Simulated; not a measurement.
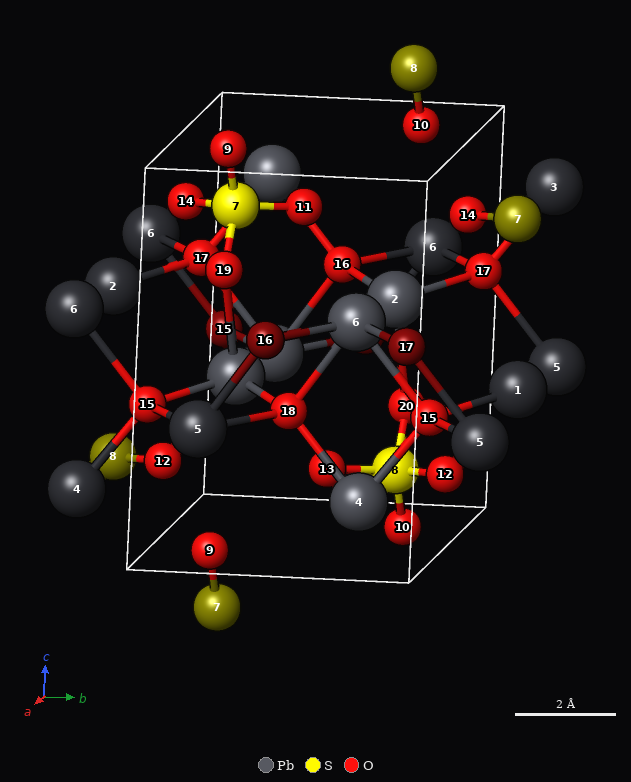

**Figure 1.** The structure (ball-and-stick view of the cell of the calculation, seen slightly off an axis; neighbours outside the cell are drawn fainter; atoms are numbered from 1 in the order of the input).

## Field-gradient calculation, with input and output: Pb3SO6 (part 1 of 2)

System: Pb3SO6 (20 atoms in the cell).
Method: DFT, PBE, plane waves, PAW, no spin polarisation.

Figures and captions count atoms from 1; the log counts them from 0 in places.

Input file
```yaml
crystal:
  lattice:
    - [7.1816, 0.0, 0.0]
    - [0.0, 5.7848, 0.0]
    - [-1.72853429, 0.0, 7.865097396]
  atoms:
    - { symbol: Pb, position: [0.6016466952, 0.25, 0.4150227159] }
    - { symbol: Pb, position: [0.3983533048, 0.75, 0.5849772841] }
    - { symbol: Pb, position: [0.2294724416, 0.25, 0.8500260952] }
    - { symbol: Pb, position: [0.7705275584, 0.75, 0.1499739048] }
    - { symbol: Pb, position: [0.0822194614, 0.25, 0.3742683584] }
    - { symbol: Pb, position: [0.9177805386, 0.75, 0.6257316416] }
    - { symbol: S, position: [0.708363829, 0.25, 0.8597698519] }
    - { symbol: S, position: [0.291636171, 0.75, 0.1402301481] }
    - { symbol: O, position: [0.8436023989, 0.25, 0.0269495359] }
    - { symbol: O, position: [0.1563976011, 0.75, 0.9730504641] }
    - { symbol: O, position: [0.5823827048, 0.459475927, 0.8400406348] }
    - { symbol: O, position: [0.4176172952, 0.959475927, 0.1599593652] }
    - { symbol: O, position: [0.4176172952, 0.540524073, 0.1599593652] }
    - { symbol: O, position: [0.5823827048, 0.0405240729, 0.8400406348] }
    - { symbol: O, position: [0.8208103486, -0.000625334, 0.3779065873] }
    - { symbol: O, position: [0.1791896514, 0.499374666, 0.6220934127] }
    - { symbol: O, position: [0.1791896514, 1.000625334, 0.6220934127] }
    - { symbol: O, position: [0.8208103486, 0.500625334, 0.3779065873] }
    - { symbol: O, position: [0.821625115, 0.25, 0.7209910702] }
    - { symbol: O, position: [0.178374885, 0.75, 0.2790089298] }
kpoints:
  mp_grid: { grid: [3, 4, 3] }
scf:
  occupations: { method: fermi_dirac, width: 0.02 }
  lower_state_search: standard
hamiltonian:
  xc: pbe
  pseudopotentials: { kind: paw }
output:
  forces: true
  stress: true
  populations: true
  efg:
    quadrupole_moments_barn: { S: -0.0694, O: -0.02558 }
    contact_densities: true
```

Hardware: 1 thread of Arm Neoverse V2, 24 GiB of memory available, shared host.

Launched with:
```bash
dft run input.yaml --threads 1 --pin off --max-ram 3072MiB --backend cpu --events-out ev --progress --plain --runs-dir out
```

Output
```
Pb: output.efg is read without spin–orbit coupling, which moves field gradients at and beside such atoms by some per cent and up to a factor of two; PAW files take it under magnetization.noncollinear and magnetization.spin_orbit
Engine: dft, aarch64-unknown-linux-gnu
Pseudopotentials: kind: paw
Pseudopotential: Pb, paw, valence charge 14, recommended cutoff 420 eV (normal), Pb.paw
Pseudopotential: S, paw, valence charge 6, recommended cutoff 420 eV (normal), S.paw
Pseudopotential: O, paw, valence charge 6, recommended cutoff 420 eV (normal), O.paw
Functional definition: PBE
  parameter kappa = 0.804
  parameter beta = 0.06672455060314922
  exchange = pbe_x(kappa = kappa, mu = beta*pi^2/3)
  correlation = pbe_c(beta = beta)
Crystal: 20 atoms, lattice volume = 326.749 Å³
Basis set: ecut = 420 eV, 6387 PW (Γ), exchange–correlation on 100×80×108 points (8 copies of the dense FFT grid, shifted against one another)
Bands: 104, of which v1, the nominal top of the filled ones, is band 84 counted from 1 (83 counted from 0)
Symmetry: 4 space group operations
Space group: P21/m (ITA 11), of the structure as read, at distance tolerance 6.9e-5 Å
k-points: 15 of 36
Non-local potential: Pb, projectors of the file, l = 0: 2, l = 1: 2, l = 2: 2, l = 3: 2
Non-local potential: S, projectors of the file, l = 0: 2, l = 1: 2, l = 2: 2
Non-local potential: O, projectors of the file, l = 0: 2, l = 1: 2, l = 2: 1
PAW form: soft (Blöchl's): semilocal exchange-correlation on the pseudo side does not see the compensation charge
PAW one-centre angular grid: Pb, 590 points (default); XC on 64 Gauss nodes
PAW one-centre angular grid: S, 110 points (default); XC on 64 Gauss nodes
PAW one-centre angular grid: O, 110 points (default); XC on 64 Gauss nodes
Initial density: superposition of atomic densities (neutral atoms: chi_scale 0, normalization atom), corrected by the library's trained network
Initial wavefunctions: pseudopotential atomic-orbital guess
Functional: x = pbe(κ = 0.804, μ = 0.2195149727645171), c = pbe(β = 0.06672455060314922)
SCF iter   1: F=—  HF=-80048.329302 eV  |F-HF|=—  |Δ(HF+E_count)|=         —  Δρ=1.88e-3  dr2=1.58e-2  ethr=1.77e-3  ⟨swp⟩=6.4  Hψ=7126  notcnv=0  defer=76
preconditioner: auto → Resta (q_TF=auto, 2.442 Å⁻¹)  ε∞=3.8  [insulator: Δε(μ)=2.936 eV  Ē_g=15.890 eV  σ=0.020 eV  W_gap=1.00  n_scr=86 (ndim 8)  ℏωp=26.6 eV  f_vac=0.055  D(μ)=0.00/eV (n_scr^D=0)  ε∞_Penn≈3.8]
SCF iter   2: F=—  HF=-80048.319251 eV  |F-HF|=—  |Δ(HF+E_count)|=   1.01e-2  Δρ=1.02e-3  dr2=3.99e-3  ethr=9.41e-6  ⟨swp⟩=2.8  Hψ=2841  notcnv=0  defer=212
SCF iter   3: F=—  HF=-80048.326209 eV  |F-HF|=—  |Δ(HF+E_count)|=   6.96e-3  Δρ=5.68e-4  dr2=1.15e-3  ethr=2.38e-6  ⟨swp⟩=2.0  Hψ=2696  notcnv=0  defer=212
SCF iter   4: F=—  HF=-80048.326178 eV  |F-HF|=—  |Δ(HF+E_count)|=   3.09e-5  Δρ=1.75e-4  dr2=1.16e-4  ethr=6.82e-7  ⟨swp⟩=2.0  Hψ=2010  notcnv=0  defer=212
SCF iter   5: F=—  HF=-80048.326199 eV  |F-HF|=—  |Δ(HF+E_count)|=   2.11e-5  Δρ=1.02e-4  dr2=3.30e-5  ethr=6.88e-8  ⟨swp⟩=2.1  Hψ=2356  notcnv=0  defer=212
SCF iter   6: F=—  HF=-80048.325659 eV  |F-HF|=—  |Δ(HF+E_count)|=   5.40e-4  Δρ=2.74e-5  dr2=3.02e-6  ethr=1.96e-8  ⟨swp⟩=2.0  Hψ=1967  notcnv=0  defer=212
SCF iter   7: F=—  HF=-80048.325662 eV  |F-HF|=—  |Δ(HF+E_count)|=   2.84e-6  Δρ=1.01e-5  dr2=4.31e-7  ethr=1.80e-9  ⟨swp⟩=2.0  Hψ=1978  notcnv=0  defer=212
SCF iter   8: F=—  HF=-80048.325663 eV  |F-HF|=—  |Δ(HF+E_count)|=   4.90e-7  Δρ=6.22e-6  dr2=1.15e-7  ethr=5.95e-11  ⟨swp⟩=12.3  Hψ=9129  notcnv=0
SCF iter   9: F=-80048.325663 eV  HF=-80048.325663 eV  |F-HF|=2.62e-10  |Δ(HF+E_count)|=   8.51e-9  Δρ=2.47e-6  dr2=1.85e-8  ethr=5.95e-11  ⟨swp⟩=5.0  Hψ=5384  notcnv=0
SCF 1 converged in 9 iterations: F = -80048.325663 eV  dr2 = 1.85e-8
  greatest PAW one-centre occupation: 0.983 electrons in one spin orbital (limit 2), on the Pb atom at site 5 (counted from 0), in its partial waves of l = 2
SCF converged after 9 iterations
Free energy (F): -80048.325663 eV
Harris-Foulkes:  -80048.325663 eV  (|F-HF|=2.62e-10)
Internal energy: -80048.325663 eV  (E = F + TS)
E sigma→0 (E₀):  -80048.325663 eV
Fermi energy:    8.583619 eV
--- Per-component energies (eV) ---
  E_band       = -509.742849
  E_kinetic    = 4073.280484
  E_local      = -11745.557971  (includes V_loc(G=0)·N_el)
  E_nonlocal   = 2731.951882
  E_hartree    = 4485.409038
  E_xc         = -2410.496796
  E_vxc        = -2106.942503  (∫ρ·V_xc dr)
  E_paw        = -65524.050282  (= ΣΔE_a)
  E_vpaw       = -2433.321744  (= ΣTr[D̂ρ^β])
  E_aug_tail   = 0.029295  (compensation charges beyond the density's cutoff)
  E_ewald      = -11658.891314
  E_smearing   = -0.000000  (= −TS)
  E_closure    = -0.000000  (closes the sum)
  Σ components = -80048.325663   (vs F -80048.325663, Δ=0.00e0)
--- Forces (eV/Å), atoms counted from 1 ---
  atom   1  Pb    -0.01008549     0.00000000    -0.00955198
  atom   2  Pb     0.01008549    -0.00000000     0.00955198
  atom   3  Pb     0.00914502    -0.00000000     0.01065088
  atom   4  Pb    -0.00914502     0.00000000    -0.01065088
  atom   5  Pb    -0.00569396     0.00000000    -0.00554932
  atom   6  Pb     0.00569396    -0.00000000     0.00554932
  atom   7  S     -0.01567771    -0.00000000     0.01512755
  atom   8  S      0.01567771     0.00000000    -0.01512755
  atom   9  O      0.00680780    -0.00000000     0.00529363
  atom  10  O     -0.00680780     0.00000000    -0.00529363
  atom  11  O      0.00266354     0.00271020     0.00048362
  atom  12  O     -0.00266354     0.00271020    -0.00048362
  atom  13  O     -0.00266354    -0.00271020    -0.00048362
  atom  14  O      0.00266354    -0.00271020     0.00048362
  atom  15  O      0.00454202     0.00097072     0.00166295
  atom  16  O     -0.00454202     0.00097072    -0.00166295
  atom  17  O     -0.00454202    -0.00097072    -0.00166295
  atom  18  O      0.00454202    -0.00097072     0.00166295
  atom  19  O      0.01122608     0.00000000    -0.00547753
  atom  20  O     -0.01122608    -0.00000000     0.00547753
  max |Σ_I F_I| component: 3.47e-18 eV/Å
--- Stress (GPa, compression-positive) ---
        2.455102       0.000000      -0.155110
        0.000000       2.984206      -0.000000
       -0.155111      -0.000000       3.185115
  P = ⅓ Tr σ = 2.8748 GPa (28.748 kbar)
```

The run behind this (20 atoms in its input) took 48 s on one thread of Arm Neoverse V2. The machine was shared with other jobs. The program was a development build.
